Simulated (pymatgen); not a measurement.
# Sr₂Cu₃O₅ in two crystal structures

Sr₂Cu₃O₅ is shown here in two structures: orthorhombic Immm with a = 3.460 Å, b = 3.952 Å and c = 18.699 Å, and orthorhombic Cmmm with a = 3.914 Å, b = 19.391 Å and c = 3.475 Å; both cells were computed by DFT. Both patterns are computed, not measured: kinematic X-ray intensities for Cu Kα radiation (1.5418 Å) from 0° to 60°, with B factors of 1.1 to 2.4 Å² and neutral spherical atoms. Lines under 2 % of the strongest are left out.

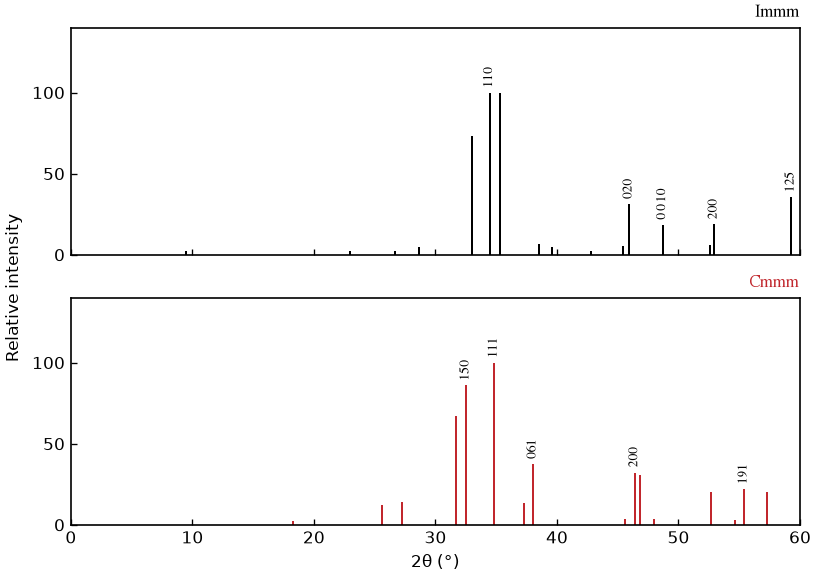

A line at 59.25° (36 %) points to Immm: Cmmm has none within 0.6° of it. A line at 31.68° (67 %) points to Cmmm: Immm has none within 0.6° of it. The Immm form takes 12.8 Å³ an atom, the Cmmm form 13.2 Å³. The simulation doesn't tell which of the two is stable.

What the underlying runs cost (pymatgen, X-ray powder pattern, Sr2Cu3O5): 2 runs, 1.1 to 1.2 s each, on 1 thread of Intel Xeon 6975P-C (Granite Rapids), shared host.
